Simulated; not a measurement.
# Formation energy and levels of the vacancy V_Br (site 2) in BaBr2 (Pnma)

Aim: at which Fermi levels does V_Br (site 2) in BaBr2 (Pnma) change its charge? The model is a cell of 72 host atoms with 1 Br taken out.

Program: an electronic-structure code. Level of theory: place-levels on PBEsol runs: charge-transition levels and formation energies with image-charge correction and potential alignment at the atomic sites; PAW set soft_1. Results are calculated unless marked as measured.

## 1. Set-up

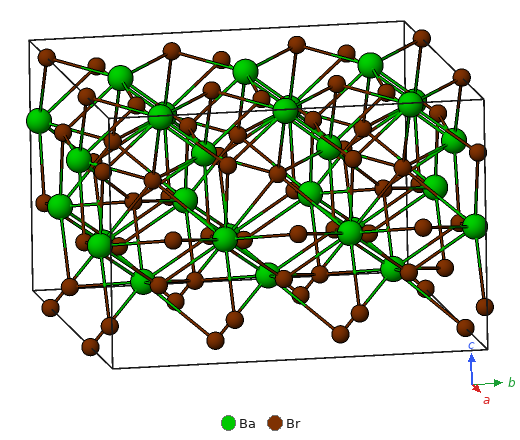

Start, viewed slightly off an axis; barium green, bromine brown. Some periodic images of atoms are drawn too.

The cell holds 71 atoms: 24 Ba and 47 Br. Cell: a = 16.302 Å, b = 14.718 Å, c = 9.828 Å, α = 90.0°, β = 90.0°, γ = 90.0°. It derives from BaBr2 (space group Pnma). Nearest the centre at fractional (0.514, 0.417, 0.169): Ba49 at 3.34 Å, Ba2 at 3.36 Å, Ba14 at 3.36 Å, Ba40 at 3.71 Å, Ba52 at 3.71 Å, Br45 at 3.76 Å, Br56 at 3.76 Å, Br11 at 3.81 Å.

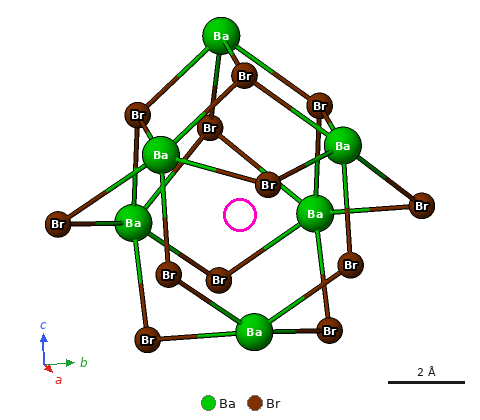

The atoms within 5 Å of the centre. A ring marks the centre wherever it is empty.

Structure file:

```xyz
71
Lattice="16.3018 0.0000 0.0000 0.0000 14.7176 0.0000 0.0000 0.0000 9.8277" Properties=species:S:1:pos:R:3 pbc="T T T"
Ba    2.0172    1.2265    8.6719
Ba    6.1337    3.6794    1.1558
Ba    6.0927    1.2265    6.0697
Ba    2.0582    3.6794    3.7580
Br    0.2272    1.2265    1.6626
Br    7.9237    3.6794    8.1651
Br    4.3027    1.2265    3.2512
Br    3.8482    3.6794    6.5765
Br    2.9101    3.6794    0.6902
Br    5.2408    1.2265    9.1375
Br    6.9855    3.6794    4.2237
Br    1.1654    1.2265    5.6041
Ba    2.0172    6.1323    8.6719
Ba    6.1337    8.5853    1.1558
Ba    6.0927    6.1323    6.0697
Ba    2.0582    8.5853    3.7580
Br    0.2272    6.1323    1.6626
Br    7.9237    8.5853    8.1651
Br    4.3027    6.1323    3.2512
Br    3.8482    8.5853    6.5765
Br    2.9101    8.5853    0.6902
Br    5.2408    6.1323    9.1375
Br    6.9855    8.5853    4.2237
Br    1.1654    6.1323    5.6041
Ba    2.0172   11.0382    8.6719
Ba    6.1337   13.4911    1.1558
Ba    6.0927   11.0382    6.0697
Ba    2.0582   13.4911    3.7580
Br    0.2272   11.0382    1.6626
Br    7.9237   13.4911    8.1651
Br    4.3027   11.0382    3.2512
Br    3.8482   13.4911    6.5765
Br    2.9101   13.4911    0.6902
Br    5.2408   11.0382    9.1375
Br    6.9855   13.4911    4.2237
Br    1.1654   11.0382    5.6041
Ba   10.1681    1.2265    8.6719
Ba   14.2845    3.6794    1.1558
Ba   14.2435    1.2265    6.0697
Ba   10.2091    3.6794    3.7580
Br    8.3781    1.2265    1.6626
Br   16.0745    3.6794    8.1651
Br   12.4535    1.2265    3.2512
Br   11.9991    3.6794    6.5765
Br   11.0609    3.6794    0.6902
Br   13.3917    1.2265    9.1375
Br   15.1364    3.6794    4.2237
Br    9.3163    1.2265    5.6041
Ba   10.1681    6.1323    8.6719
Ba   14.2845    8.5853    1.1558
Ba   14.2435    6.1323    6.0697
Ba   10.2091    8.5853    3.7580
Br   16.0745    8.5853    8.1651
Br   12.4535    6.1323    3.2512
Br   11.9991    8.5853    6.5765
Br   11.0609    8.5853    0.6902
Br   13.3917    6.1323    9.1375
Br   15.1364    8.5853    4.2237
Br    9.3163    6.1323    5.6041
Ba   10.1681   11.0382    8.6719
Ba   14.2845   13.4911    1.1558
Ba   14.2435   11.0382    6.0697
Ba   10.2091   13.4911    3.7580
Br    8.3781   11.0382    1.6626
Br   16.0745   13.4911    8.1651
Br   12.4535   11.0382    3.2512
Br   11.9991   13.4911    6.5765
Br   11.0609   13.4911    0.6902
Br   13.3917   11.0382    9.1375
Br   15.1364   13.4911    4.2237
Br    9.3163   11.0382    5.6041
```

Known beforehand: the electronic dielectric constant, (3.83, 3.85, 3.88), and the static one, (11.30, 10.17, 11.19), from a response run on this crystal (DFPT, PBEsol) at that run's own cell.

The cell's shortest repeat is 9.8 Å.

## 2. Charge states

Levels follow from differences of total energies between charge states, each relaxed by itself.

Random displacements of about 0.05 Å break the site symmetry at the start, so that the relaxation can reach a distorted minimum if there is one. Forces are taken at one point at (¼, ¼, ¼). The cell holds 1 electron more than the neutral one, with a uniform background that keeps it neutral on the whole.

The sampling was tested on the host first: at the k-points planned (1x1x1 shifted 0.25 0.25 0.25) its energy lies 0.000 eV an atom from the dense-mesh value, under the bound of 0.02 eV set for this test; that bounds the host's error, not the defect's.

One state's input; the others differ in charge, spin, start and seed, and in occupations where the table says so.

File qm1.relax/input.yaml:

```yaml
crystal:
  lattice:
    - [8.1508802, 0.0, 0.0]
    - [0.0, 4.90586537, 0.0]
    - [0.0, 0.0, 9.8277446]
  atoms:
    - { symbol: Ba, position: [0.24748418, 0.25, 0.88239027] }
    - { symbol: Ba, position: [0.75251582, 0.75, 0.11760973] }
    - { symbol: Ba, position: [0.74748418, 0.25, 0.61760973] }
    - { symbol: Ba, position: [0.25251582, 0.75, 0.38239027] }
    - { symbol: Br, position: [0.02787749, 0.25, 0.16917777] }
    - { symbol: Br, position: [0.97212251, 0.75, 0.83082223] }
    - { symbol: Br, position: [0.52787749, 0.25, 0.33082223] }
    - { symbol: Br, position: [0.47212251, 0.75, 0.66917777] }
    - { symbol: Br, position: [0.35702433, 0.75, 0.07022943] }
    - { symbol: Br, position: [0.64297567, 0.25, 0.92977057] }
    - { symbol: Br, position: [0.85702433, 0.75, 0.42977057] }
    - { symbol: Br, position: [0.14297567, 0.25, 0.57022943] }
  supercell: [2, 3, 1]
  defects: [{ vacancy: 52 }]
total_charge: -1
basis:
  ecutwfc: 420
  xc_grid: 2
hamiltonian:
  xc: pbesol
  pseudopotentials: { kind: paw, paw: { folder: soft_1 }, xc_functional: pbe }
kpoints:
  mp_grid: { grid: [1, 1, 1], shift: [0.25, 0.25, 0.25] }
scf:
  occupations: { method: fixed }
  max_iter: 100
output:
  forces: true
  charged_corrections: { epsilon: [3.83, 3.85, 3.88], static_epsilon: [11.3, 10.17, 11.19] }
relax:
  f_tol: 0.02
  max_steps: 80
  random_displacement: { amplitude: 0.05, seed: 1332 }
checkpoint:
  write: "../qm1.relax.run"
  compress: false
  write_wavefunctions: true
  write_every: 100000
```

Run with:

```console
$ dft run input.yaml --threads 8 --pin off --max-ram 15073MiB --backend cpu --events-out ev --progress --plain --runs-dir out
```

The relaxed structure is kept and the sampling changed to a 2×2×2 shifted mesh.

The run of this state that the levels use, under PBEsol:

File qm1.point/input.yaml:

```yaml
crystal:
  checkpoint: "../qm1.relax.run"
  host: checkpoint
total_charge: -1
basis:
  ecutwfc: 420
  xc_grid: 2
hamiltonian:
  xc: pbesol
  pseudopotentials: { kind: paw, paw: { folder: soft_1 }, xc_functional: pbe }
kpoints:
  mp_grid: { grid: [2, 2, 2], shift: [0.5, 0.5, 0.5] }
scf:
  occupations: { method: fermi_dirac, width: 0.01 }
  max_iter: 100
output:
  forces: true
  eigenvalues: true
  charged_corrections:
    epsilon: [3.83, 3.85, 3.88]
    static_epsilon: [11.3, 10.17, 11.19]
    defect_position: [0.513939, 0.416667, 0.169178]
  eigenstates: { localisation: true }
  populations: true
  band_densities: [{ bands: [v1, v1] }, { bands: [c1, c1] }]
  write_density: true
  write_potential: true
  volumetric_format: npy
checkpoint:
  read: "../qm1.relax.run"
  write: "../qm1.point.run"
  compress: false
  write_wavefunctions: false
  write_every: 100000
```

Relaxations under PBEsol at one point at (¼, ¼, ¼); times on 8 threads of Arm Neoverse V1, shared host:

```csv
charge,moment (μB),occupations,outcome,steps,largest displacement against the far atoms (Å),time
−1,0,fixed,converged,5,0.31,2.2 min
0,1,fixed,converged,4,0.07,3.6 min
+1,0,fixed,converged,5,0.32,2.2 min
−1,2,fixed,converged,4,0.07,3.5 min
```

Single points under PBEsol at a 2×2×2 shifted mesh; times on 8 threads of Arm Neoverse V1, shared host:

```csv
charge,moment (μB),occupations,outcome,time
−1,0,fermi-dirac,converged,3.2 min
0,1,fermi-dirac,converged,5.6 min
+1,0,fermi-dirac,converged,3 min
−1,2,fermi-dirac,converged,6 min
```

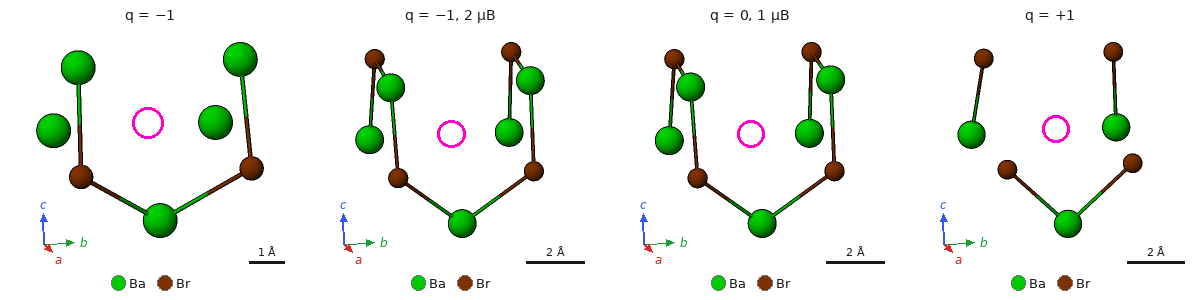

The structures near the centre after relaxation with PBEsol, by charge. A ring marks the centre wherever it is empty. Bonds to atoms that aren't drawn are left out.

Distances (Å) from the ideal centre to the nearest atoms after relaxation with PBEsol:

```csv
charge,moment (μB),1.,2.,3.,4.,5.,6.
−1,0,Ba 3.03,Ba 3.25,Ba 3.25,Ba 3.64,Ba 3.65,Br 3.79
−1,2,Ba 3.37,Ba 3.39,Ba 3.40,Br 3.70,Br 3.71,Br 3.76
0,1,Ba 3.34,Ba 3.39,Ba 3.39,Br 3.69,Br 3.70,Br 3.74
+1,0,Br 3.51,Br 3.52,Ba 3.59,Ba 3.59,Br 3.61,Br 3.62
```

## 3. Levels against the band edges, PBEsol

A charged cell interacts with its images and the background, and its potential has another zero than the host's. place-levels removes the first by a point-charge model, screened by the static dielectric constant since the ions have relaxed around the charge, and the second by comparing potentials at atoms far from the defect.

The host is a run of the defect-free crystal in the same cutoffs, grids and k-points, so that basis and sampling errors cancel in part in the differences. Its band edges come from a run of the primitive cell that searches the zone for them. The host is run in a cell of 36 atoms on a matching mesh. Chemical potentials are energies per atom of Br (solid Br2 (Cmce)), run with the same functional and cutoff.

File levels.point.yaml:

```yaml
host:
  run: host.point.run
  levels_from: { run: edges.point.run }
states: [qm1.point.run, q0_M1.point.run, qp1.point.run, qm1_M2.point.run]
geometry_from:
  qm1.point.run: qm1.relax.run
  q0_M1.point.run: q0_M1.relax.run
  qp1.point.run: qp1.relax.run
  qm1_M2.point.run: qm1_M2.relax.run
  host.point.run: host.relax.run
chemical_potentials:
  Br:
    energy: -2736.484622
    dataset: "<sha256 of the dataset>"
epsilon: [3.83, 3.85, 3.88]
static_epsilon: [11.3, 10.17, 11.19]
vertical:
  - { from: qm1.point.run, to: qm1.point_neutral.run }
  - { from: qp1.point.run, to: qp1.point_neutral.run }
  - { from: qm1_M2.point.run, to: qm1_M2.point_neutral.run }
```

Run with:

```console
$ dft place-levels levels.point.yaml -- --threads 8 --pin off --max-ram 15073MiB
```

Numbers of over 12 decimals in the logs are rounded to 6 here.

The program printed:

```text
[... repeated set-up lines and file paths are left out, and long positions are rounded to six places ...]
(+1/0) 3.739 eV above the valence edge, 0.377 eV under the conduction edge
(0/-1) 4.254 eV above the valence edge (+4.263 eV without the band-filling correction), in the conduction band
formation energy of charge +1: +0.120 eV with the Fermi level at the valence edge
formation energy of charge 0: +3.859 eV with the Fermi level at the valence edge
formation energy of charge -1: +8.113 eV with the Fermi level at the valence edge
vertical -1 to 0: no energy, since no alignment is typed
  the change from vertical[0].from (qm1.point.run) to vertical[0].to (qm1.point_neutral.run): by its potential at epsilon [3.83, 3.85, 3.88] it stands at 0.518 0.417 0.164, with an rms radius of about 2.8 Å (1.8 1.7 1.5 Å across the planes of the cell's [...]
vertical +1 to 0: no energy, since no alignment is typed
  the change from vertical[1].from (qp1.point.run) to vertical[1].to (qp1.point_neutral.run): by its potential at epsilon [3.83, 3.85, 3.88] it stands at 0.506 0.417 0.130, with an rms radius of about 3.8 Å (2.6 2.2 1.8 Å across the planes of the cell's [...]
vertical -1 to 0: no energy, since no alignment is typed
  the change from vertical[2].from (qm1_M2.point.run) to vertical[2].to (qm1_M2.point_neutral.run): by its potential at epsilon [3.83, 3.85, 3.88] it stands at 0.102 0.921 0.398, with an rms radius of about 9.8 Å (6.5 5.7 4.6 Å across the planes of the cell's [...]
  edges by pbesol of host.levels_from (edges.point.run), its mesh sampled to repeats of 29.44 Å (the valence edge +0.041 eV and the conduction edge -0.260 eV from those of the host's own run), gap 4.116 eV; the host is sampled to repeats of 35.39 Å
  the defect's cells are sampled to repeats of 35.39 Å, like sampling
  charge +1: -269487.3140 eV with its correction of +0.005 eV, at epsilon [11.3, 10.17, 11.19], aligned at sites: -0.1248 eV, mean over 56 atomic sites at or beyond 4.91 Å from the defect at [0.5139, 0.4167, 0.1692], with +0.000000 for the charge's moments [...]
  charge 0: +0.000 eV for its dipole among its images, +0.000 omitted
  charge -1: -269470.4731 eV with its correction of +0.228 eV, at epsilon [11.3, 10.17, 11.19], aligned at sites: -0.0981 eV, mean over 56 atomic sites at or beyond 4.91 Å from the defect at [0.5139, 0.4167, 0.1692], with +0.000118 for the charge's moments [...]
  charge -1: states[3] (qm1_M2.point.run) stands 0.189 eV higher, with a moment of 2.00 μB against 0.00
  of states[2] (qp1.point.run): it parts from the run at its places by a charge that spreads by about 1.8 Å along one vector (1.7 Å or more is wide), by its potential at epsilon [3.83, 3.85, 3.88], taken for that of held ions (one typed too small widens it), [...]
  of states[1] (q0_M1.point.run): stability_check_not_made
  of states[0] (qm1.point.run): a band-filling correction moves a carrier to the host's band edge, which changes its energy by -0.009 eV; its displacements don't fall off away from the defect: farther atoms stand 0.037 Å off the host's places. [...]
  of states[3] (qm1_M2.point.run): it parts from the run at its places by a charge that spreads by about 4.6 Å along one vector (1.7 Å or more is wide), by its potential at epsilon [3.83, 3.85, 3.88], taken for that of held ions (one typed too small widens [...]
  of vertical[0].from (qm1.point.run): its displacements don't fall off away from the defect: farther atoms stand 0.037 Å off the host's places. [...]
  of vertical[0].to (qm1.point_neutral.run): its displacements don't fall off away from the defect: farther atoms stand 0.037 Å off the host's places. [...]
  of vertical[1].from (qp1.point.run): its displacements don't fall off away from the defect: farther atoms stand 0.058 Å off the host's places. [...]
  of vertical[1].to (qp1.point_neutral.run): its displacements don't fall off away from the defect: farther atoms stand 0.058 Å off the host's places. [...]
  of vertical[2].from (qm1_M2.point.run): its displacements don't fall off away from the defect: farther atoms stand 0.024 Å off the host's places. [...]
  of vertical[2].to (qm1_M2.point_neutral.run): its displacements don't fall off away from the defect: farther atoms stand 0.024 Å off the host's places. [...]
```

The job ended after 0.54 s (8 threads of Arm Neoverse V1, shared host).

Levels between the charges placed, in eV above the valence top:

```csv
,gap (eV),(+1/0),(0/−1)
PBEsol,4.12,3.74,4.25
```

Corrections by state:

```csv
charge,moment (μB),image terms and alignment (eV),band filling (eV),ε used,"over the lowest of its charge, as the program ranks them, band filling apart (eV)"
+1,0.0,0.005,-,"principal values (10.17, 11.19, 11.30)",0.000
0,1.0,0.000,-,-,0.000
−1,0.0,0.228,-0.009,"principal values (10.17, 11.19, 11.30)",0.000
−1,2.0,0.201,-,"principal values (10.17, 11.19, 11.30)",0.189
```

The charged structures listed were also run neutral, and place-levels reads from each pair, by the potential or the spins, how wide the charge is by which they differ; that can be the carrier of either run.

```csv
charge,rms radius (Å),spread where it is widest against the cell (Å),wide from (Å),reading
+1,3.8,1.79,1.70,wide
−1,2.8,1.46,1.70,narrow
```

The neutral runs of these pairs need not share the spin of the lowest neutral state, and very wide values only mean spread over the cell.

From the program's caveats on the states, each cut to its opening words:

- charge +1: it parts from the run at its places by a charge that spreads by about 1.8 Å along one vector (1.7 Å or more is wide), by its potential at epsilon [3.83, 3.85, [...]
- charge +1: its displacements don't fall off away from the defect: farther atoms stand 0.058 Å off the host's places
- charge 0 (1 μB): flagged: stability check not made
- charge −1: a band-filling correction moves a carrier to the host's band edge, which changes its energy by -0.009 eV
- charge −1: its displacements don't fall off away from the defect: farther atoms stand 0.037 Å off the host's places
- charge −1 (2 μB): it parts from the run at its places by a charge that spreads by about 4.6 Å along one vector (1.7 Å or more is wide), by its potential at epsilon [3.83, 3.85, [...]
- charge −1 (2 μB): its alignment with the host at atomic sites is doubtful: the mean over the far sites moves by -0.0647 eV from their farther parts to their nearer, more than [...]
- charge −1 (2 μB): its displacements don't fall off away from the defect: farther atoms stand 0.024 Å off the host's places
- charge −1 (2 μB): its moments are held at its close (magnetization.spin_locking), by a field of 0.031 eV a Bohr magneton, and its energy and levels are of the state that this [...]

The host's formation energy from the elements is -2.250 eV per atom; it sets how far the chemical potentials can move.

Limit set by the element alone; other compounds of these elements are not counted. Chemical potentials from the elements' reference states: Ba 0.00 eV, Br -3.38 eV. Formation energies (Ba-rich), with the Fermi level at the valence top and at the conduction bottom (gap 4.12 eV):

```csv
charge,at valence top (eV),at conduction bottom (eV),correction included (eV)
+1,-3.26,0.86,0.00
0,0.48,0.48,0.00
−1,4.74,0.62,0.22
```

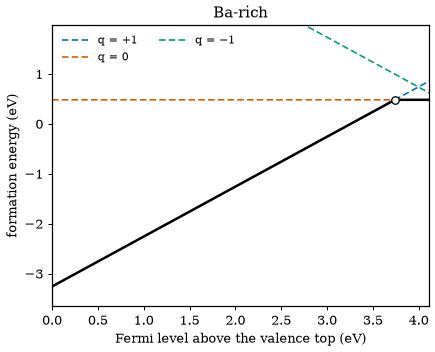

Formation energy against Fermi level; the thick line follows the lowest charge state and circles mark the transition levels.

Limit set by the element alone; other compounds of these elements are not counted. Chemical potentials from the elements' reference states: Br 0.00 eV, Ba -6.75 eV. Formation energies (Br-rich), with the Fermi level at the valence top and at the conduction bottom (gap 4.12 eV):

```csv
charge,at valence top (eV),at conduction bottom (eV),correction included (eV)
+1,0.12,4.24,0.00
0,3.86,3.86,0.00
−1,8.11,4.00,0.22
```

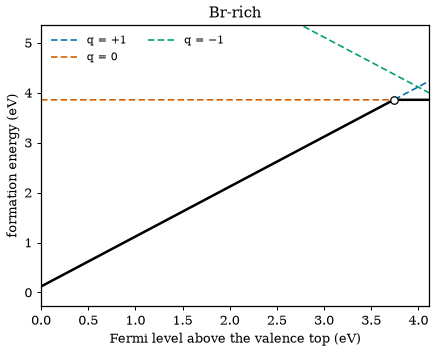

Formation energy against Fermi level; the thick line follows the lowest charge state and circles mark the transition levels.

Charge transition levels, in eV, zero at the valence-band top of the host:

```csv
,conduction bottom,valence top
V_Br2,4.12,0.00
```

```csv
,level,energy (eV)
V_Br2,(+1/0),3.74
V_Br2,(0/−1),4.25
```

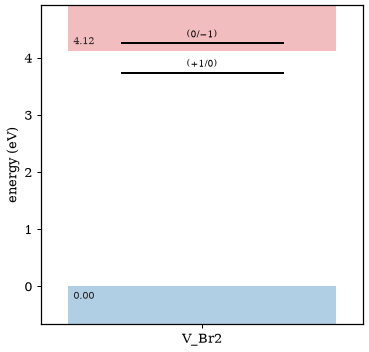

Charge transition levels. Shaded: valence and conduction bands.

## 4. Effect of the sampling

The relaxations' own energies give the levels at their sampling, for comparison.

File levels.relax_mesh.yaml:

```yaml
host:
  run: host.relax.run
  levels_from: { run: edges.relax.run }
states: [qm1.relax.run, q0_M1.relax.run, qp1.relax.run, qm1_M2.relax.run]
chemical_potentials:
  Br:
    energy: -2736.484622
    dataset: "<sha256 of the dataset>"
```

Run with:

```console
$ dft place-levels levels.relax_mesh.yaml -- --threads 8 --pin off --max-ram 15073MiB
```

The program printed:

```text
(+1/0) 3.739 eV above the valence edge, 0.377 eV under the conduction edge
[...]
formation energy of charge +1: +0.120 eV with the Fermi level at the valence edge
formation energy of charge 0: +3.859 eV with the Fermi level at the valence edge
formation energy of charge -1: +8.116 eV with the Fermi level at the valence edge
  edges by pbesol of host.levels_from (edges.relax.run), its mesh sampled to repeats of 29.44 Å (the valence edge +0.041 eV and the conduction edge -0.260 eV from those of the host's own run), gap 4.116 eV; the host is sampled to repeats of 17.70 Å
[... the lines on each state left out ...]
```

Run time: 0.18 s. Hardware: 8 threads.

Levels between neighbouring charges, in eV above the valence top:

```csv
,gap (eV),(+1/0),(0/−1)
"one point at (¼, ¼, ¼)",4.12,3.74,4.26
a 2×2×2 shifted mesh,4.12,3.74,4.25
```

Going from one point at (¼, ¼, ¼) to a 2×2×2 shifted mesh moves the levels that carry no band-filling term by up to 0.00 eV and formation energies against the elements by up to 0.00 eV; band-filling terms, which differ between samplings, are in these energies.

## 5. Summary of results

- gap of the host: 4.12 eV (PBEsol)
- level (plus 1/0): 3.74 eV above the valence top
- level (0/minus 1): 4.25 eV above the valence top, past the conduction bottom (4.26 eV above the valence top without the band-filling term)
- lowest of the charges placed, just above the valence top (0.02 eV): +1
- lowest of the charges placed, just below the conduction bottom (0.02 eV): 0
- lowest formation energy at mid-gap of the charges run, Ba-rich: -1.20 eV
- lowest formation energy at mid-gap of the charges run, Br-rich: 2.18 eV

**Reading.** Of the charges placed (−1, 0 and +1), the lowest changes at 3.74 eV (+1/0) above the valence top, in a gap of 4.12 eV. Charges above +1 were not placed, so these runs say nothing of levels that involve them. States placed: +1 at 0 μB; 0 at 1 μB; −1 at 0 μB and 2 μB. Other spin states or structures, where not listed, weren't placed. Going from one point at (¼, ¼, ¼) to a 2×2×2 shifted mesh moves the levels that carry no band-filling term by up to 0.00 eV and formation energies against the elements by up to 0.00 eV; band-filling terms, which differ between samplings, are in these energies. The program doubts the alignment of potentials for at least one state, a sign that the cell is small. Keep in mind: PBEsol makes the gap too small and tends to spread out bound carriers; spin–orbit coupling, which can matter with heavy atoms, is left out.

[Logs are printed without paths, hosts, clocks, repeated set-up lines and the standing remarks that a program may print on its own settings, such as how far it seeks lower states.]

[Hosts, paths, dates, database ids (printed as entryN), source tags and the programs' standing remarks are cut or masked in the printed files.]

[Where a table of states has a column of steps, it counts the stored structures, which are thinned; the runs took as many ionic steps or more.]

[A defect's name tells the site on which it was built; relaxed atoms can leave that site.]

[For some hosts the program warned that the k-mesh of the response run may be too coarse for force constants and the static dielectric constant; such warnings are not shown here.]
